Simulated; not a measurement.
# Collinear magnetic orders of GdSi, part 2 of 2

Does GdSi prefer parallel or opposed moments?

Plane-wave spin-polarised DFT; first run at LDA with U = 6 eV on Gd f; each input names its own settings.

So far, largest site moment (μB): step 2 (run 1 (ferro ++++)) 7.12; step 3 (order 2, typed as antiferro +−−+) 7.09; step 4 (start 3: antiferro q=(0,1/2,1/2) +−+−+−+−) 7.10.

In doubt: warnings of the run leave room for a lower electronic state (step 5), so energies may not be the lowest and differences between runs may mislead; couplings from runs with rigid moments are approximate, which bears on exchange couplings and what follows from them.

## 5. Start 4: antiferro +−+−

Level of this step: LDA with U = 6 eV on Gd f; plane-wave spin-polarised DFT, collinear, default PAW files, self-consistent single point.

A self-consistent run from these starting moments shows which magnetic state they lead to.

File input.yaml:

```yaml
crystal:
  lattice:
    - [7.973, 0.0, 0.0]
    - [0.0, 3.858, 0.0]
    - [0.0, 0.0, 5.753]
  atoms:
    - { symbol: Gd, position: [0.1791, 0.25, 0.3857], spin: 7.0 }
    - { symbol: Gd, position: [0.3209, 0.75, 0.8857], spin: -7.0 }
    - { symbol: Gd, position: [0.6791, 0.25, 0.1143], spin: 7.0 }
    - { symbol: Gd, position: [0.8209, 0.75, 0.6143], spin: -7.0 }
    - { symbol: Si, position: [0.5371, 0.25, 0.6269] }
    - { symbol: Si, position: [0.9629, 0.75, 0.1269] }
    - { symbol: Si, position: [0.0371, 0.25, 0.8731] }
    - { symbol: Si, position: [0.4629, 0.75, 0.3731] }
magnetization:
  spin_polarized: true
kpoints:
  mp_grid: { grid: [6, 12, 8] }
hamiltonian:
  xc: lda
  hubbard:
    sites: [{ species: Gd, l: f, u_eff: 6.0 }]
    projectors: ortho-atomic
scf:
  occupations: { method: fermi_dirac, width: 0.15 }
checkpoint:
  write: ground.run
  compress: false
  write_wavefunctions: false
  write_every: 100000
```

Launch:

```bash
$ dft run input.yaml --threads 4 --pin off --max-ram 8192MiB --backend cpu --events-out ev --progress --plain --runs-dir out
```

Numbers of over 12 decimals in the logs are rounded to 6 here.

Log:

```text
[...]
Crystal: 8 atoms, lattice volume = 176.961 Å³
Basis set: ecut = 420 eV, 3501 PW (Γ)
Bands: 71, of which v1, the nominal top of the filled ones, is band 44 counted from 1 (43 counted from 0)
Symmetry: 4 space group operations
[...]
k-points: 140 of 576 (time reversal used)
[...]
Per-site moments (μB) at R_I (Å): [(7.084662, 1.226886), (-7.084662, 1.226886), (7.084662, 1.226886), (-7.084662, 1.226886), (0.00553041, 1.027361), (-0.00553041, 1.027361), (0.00553041, 1.027361), (-0.00553041, 1.027361)]
Free energy (F): -38948.223508 eV
[...]
Internal energy: -38947.879375 eV  (E = F + TS)
E sigma→0 (E₀):  -38948.051442 eV
Entropy (-TS):   -0.344133 eV (-43.017 meV/atom)
Fermi energy:    12.139904 eV
[...]
Occupation matrices written to <dir>
[key lines of the parts left out:]
SCF converged after 14 iterations (7 of them in the search for the orbital order of the open f shells)
Magnetization: 0.0000 μB (44.0000 up, 44.0000 down)
```

Wall time 5.3 min (4 threads of Arm Neoverse V1, shared host); peak memory 3.2 GiB; 21 min of CPU time.

The run ends antiferromagnetic, with moments up to 7.08 μB, 5.66 meV an atom above the first run in free energy.

## 6. Start 5: antiferro q=(0,1/2,0) +−+−+−+−

The cell is doubled to 16 atoms to hold this order.

input.yaml, the sections that differ from step 5:

```yaml
crystal:
  lattice:
    - [7.973, 0.0, 0.0]
    - [0.0, 7.716, 0.0]
    - [0.0, 0.0, 5.753]
  atoms:
    - { symbol: Gd, position: [0.1791, 0.125, 0.3857], spin: 7.0 }
    - { symbol: Gd, position: [0.1791, 0.625, 0.3857], spin: -7.0 }
    - { symbol: Gd, position: [0.3209, 0.375, 0.8857], spin: 7.0 }
    - { symbol: Gd, position: [0.3209, 0.875, 0.8857], spin: -7.0 }
    - { symbol: Gd, position: [0.6791, 0.125, 0.1143], spin: 7.0 }
    - { symbol: Gd, position: [0.6791, 0.625, 0.1143], spin: -7.0 }
    - { symbol: Gd, position: [0.8209, 0.375, 0.6143], spin: 7.0 }
    - { symbol: Gd, position: [0.8209, 0.875, 0.6143], spin: -7.0 }
    - { symbol: Si, position: [0.5371, 0.125, 0.6269] }
    - { symbol: Si, position: [0.5371, 0.625, 0.6269] }
    - { symbol: Si, position: [0.9629, 0.375, 0.1269] }
    - { symbol: Si, position: [0.9629, 0.875, 0.1269] }
    - { symbol: Si, position: [0.0371, 0.125, 0.8731] }
    - { symbol: Si, position: [0.0371, 0.625, 0.8731] }
    - { symbol: Si, position: [0.4629, 0.375, 0.3731] }
    - { symbol: Si, position: [0.4629, 0.875, 0.3731] }
kpoints:
  mp_grid: { grid: [6, 6, 8] }
# magnetization, hamiltonian, scf, checkpoint: as in step 5
```

Log:

```text
band count auto-derived: 143 (N_el = 176.0; filled up to band 88; 140 by the electrons, moments and atoms)
Engine: dft, aarch64-unknown-linux-gnu
Pseudopotentials: kind: paw
Pseudopotential: Gd, paw, valence charge 18, recommended cutoff 420 eV (normal), Gd.paw
Pseudopotential: Si, paw, valence charge 4, recommended cutoff 420 eV (normal), Si.paw
Functional definition: SPW92
  exchange = slater_x
  correlation = pw_c
Crystal: 16 atoms, lattice volume = 353.923 Å³
Basis set: ecut = 420 eV, 6929 PW (Γ)
[...]
SCF iter   2: F=—  HF=-77894.294816 eV  |F-HF|=—  |Δ(HF+E_count)|=    1.62e0  Δρ=2.80e-2 (↑2.80e-2 ↓2.80e-2)  dr2=2.86e0  dr2_m=1.75e0  M=-0.000 μB ∫|m|=57.751 μB  β_m=0.51  ethr=2.72e-3  ⟨swp⟩=2.0  Hψ=39151  notcnv=0
SCF iter   3: F=—  HF=-77896.616130 eV  |F-HF|=—  |Δ(HF+E_count)|=    2.32e0  Δρ=3.88e-3 (↑3.88e-3 ↓3.88e-3)  dr2=2.14e-1  dr2_m=1.86e-3  M=-0.000 μB ∫|m|=58.481 μB  β_m=0.53  ethr=1.63e-3  ⟨swp⟩=3.0  Hψ=56541  notcnv=0
SCF iter   4: F=—  HF=-77896.478367 eV  |F-HF|=—  |Δ(HF+E_count)|=   1.38e-1  Δρ=1.85e-3 (↑1.85e-3 ↓1.85e-3)  dr2=1.80e-2  dr2_m=7.02e-3  M=0.000 μB ∫|m|=58.572 μB  β_m=0.77  ethr=1.22e-4  ⟨swp⟩=3.0  Hψ=68219  notcnv=0
```

Run time: 6.5 min. Hardware: 4 threads; peak memory 6.1 GiB.

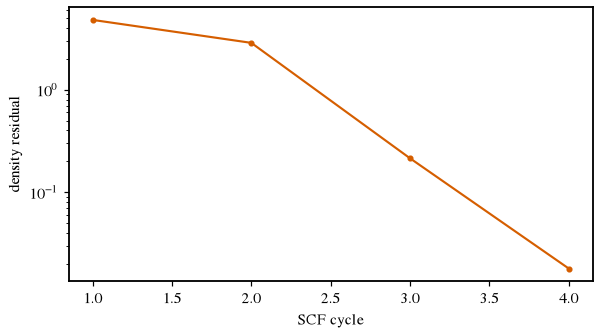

Residual by cycle in this run.

The run was cut off at its time limit.

After 4 cycles the residual stands at 0.018.

## 7. Energies of the orders

Lowest of the starts tried; no proof of the ground state. Ranking, by row:

| typed order | final state | order kept | energy over the lowest (meV an atom) | energy (meV a magnetic atom) | largest moment (μB) | net moment (μB a cell) | atoms |
| --- | --- | --- | --- | --- | --- | --- | --- |
| ferro ++++ | ferromagnetic | yes | 0 | 0 | 7.118 | 29.27 | 8 |
| antiferro q=(0,1/2,1/2) +-+-+-+- | antiferromagnetic | yes | 3.175 | 6.349 | 7.1 | 0 | 16 |
| antiferro +--+ | antiferromagnetic | yes | 4.206 | 8.413 | 7.094 | 0 | 8 |
| antiferro +-+- | antiferromagnetic | yes | 5.665 | 11.33 | 7.085 | 0 | 8 |

## 8. Do the couplings give these energies?

Couplings from a run on the lowest state (rigid moments), the nearest shells, then any above a tenth of the largest J:

| pair | distance (Å) | mean J (meV) | range within the shell (meV) |
| --- | --- | --- | --- |
| Gd–Gd | 3.64 | 1.45 | 0 |
| Gd–Gd | 3.69 | 1.98 | 0 |
| Gd–Gd | 3.86 | -0.456 | 0 |
| Gd–Gd | 4.28 | -0.463 | 0 |
| Gd–Gd | 5.62 | -0.127 | 0.15 |
| Gd–Gd | 5.75 | 0.110 | 0 |
| Gd–Gd | 5.76 | 0.157 | 0 |
| Gd–Gd | 5.78 | 0.175 | 0 |
| Gd–Gd | 7.83 | -0.207 | 0.035 |
| Gd–Gd | 7.86 | -0.206 | 0 |

With E = −Σ J e·e over ordered pairs, summed pair by pair out to 9.83 Å, the orders cost (meV a magnetic atom):

| typed order | self-consistent | from the couplings |
| --- | --- | --- |
| ferro ++++ | 0.0 | 0.0 |
| antiferro q=(0,1/2,1/2) +-+-+-+- | 6.3 | 8.7 |
| antiferro +--+ | 8.4 | 10.8 |
| antiferro +-+- | 11.3 | 15.6 |

## 9. Outcome

```json
{
  "lowest state found": "ferromagnetic (typed ferro ++++)",
  "largest site moment in that state": "7.12 μB",
  "net moment a cell in that state": "29.3 μB",
  "next state": "antiferromagnetic, 6.35 meV a magnetic atom higher"
}
```

In words: Of the runs that finished, the ferromagnetic state from the start «ferro ++++» lies lowest, with moments up to 7.12 μB, 6.3 meV a magnetic atom below the next, an antiferromagnetic state. The moments on Gd change by no more than 1 % between the orders, so they keep their size. The couplings rank the orders as the self-consistent runs do; the largest miss is 4.27 meV, on an order at 11.3 meV. Not in the ranking, since the run did not finish: «antiferro q=(0,1/2,0) +−+−+−+−».

To bear in mind: The k meshes of the cells are not all equivalent, which blurs small differences. Only free energies at a smearing of 0.15 eV are compared; with states at the Fermi level the differences shift at zero width. Only 4 distinct end states were reached, which is no proof of the ground state: further patterns and wavevectors are not in the ranking. The cell is a database entry; whether it is the phase that this substance takes at low temperature was not checked, so the results belong to this structure alone. The 4f shell is half filled, so it carries no orbital moment to first order.

[Logs and program files are shortened in this print: banners, set-up blocks, solver, clock and traceback lines can be left out without a mark of their own.]

[Logs are printed without paths, hosts, clocks, repeated set-up lines and the standing remarks that a program may print on its own settings, such as how far it seeks lower states.]

[Hosts, paths, dates, database ids (printed as entryN), source tags and the programs' standing remarks are cut or masked in the printed files.]

[Where a cell is said to come from a database of computed structures, the database is the Materials Project.]
